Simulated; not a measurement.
# Vibrational spectrum of crystalline Mg

Magnesium (Mg) in the hexagonal space group P6₃/mmc; a = 3.209 Å and c = 5.210 Å. The phonons were computed with PBEsol from force constants that density-functional perturbation theory gave on 3 × 3 × 2 wavevectors (a plane-wave cutoff of 420 eV and 18 × 18 × 10 k-points). The density of states is smoothed a little.

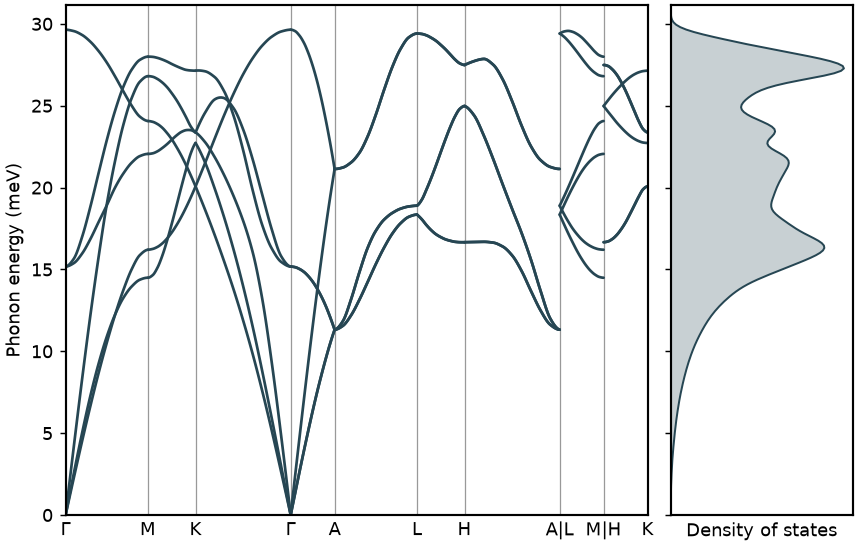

With two atoms in the primitive cell there are six branches, three of them acoustic. Half of the modes lie below 20.3 meV. Next to Γ, towards M, the slopes of the three acoustic branches are 3.1, 3.4 and 5.7 km/s; these are the speeds of sound in that direction. Along Γ–A, for example, the two lowest branches coincide: they are the transverse acoustic pair, which reaches 11.3 meV at A.

| point | frequencies (meV) |
| --- | --- |
| Γ | 0.0 (3×), 15.2 (2×), 29.6 |
| M | 14.5, 16.2, 22.1, 24.1, 26.8, 28.0 |
| K | 20.1 (2×), 22.7, 23.4 (2×), 27.1 |
| A | 11.3 (4×), 21.1 (2×) |
| L | 18.3 (2×), 18.9 (2×), 29.4 (2×) |
| H | 16.7 (2×), 25.0 (2×), 27.5 (2×) |

The run (DFPT phonons, PBEsol, Mg, 2 atoms, k-mesh 18×18×10, cutoff 420 eV, q-mesh 3×3×2) took 89 s on 4 threads of Intel Xeon Platinum 8375C at 2.90GHz (Ice Lake), shared host.
